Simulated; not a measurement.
# Band structure of HgSe

HgSe (space group F4̄3m, No. 216); a = 6.078 Å. The bands below were calculated with the PBE functional and spin–orbit coupling (a plane-wave cutoff of 1170 eV and 12 × 12 × 12 k-points). Zero is the Fermi level.

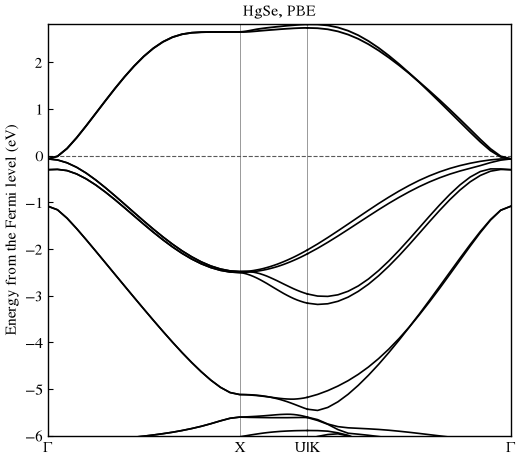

There is no gap: two bands pass through the Fermi level on the path. The lowest of them runs from −0.07 eV at Γ to 2.73 eV at U. Another, higher up, runs from −0.07 eV at Γ to 2.81 eV at U.

Run time: 65 s on 4 threads of AMD EPYC 7R43 (Zen 3), shared host (SCF and bands, PBE, spin-orbit, HgSe, 2 atoms, k-mesh 12×12×12, cutoff 1170.1 eV).
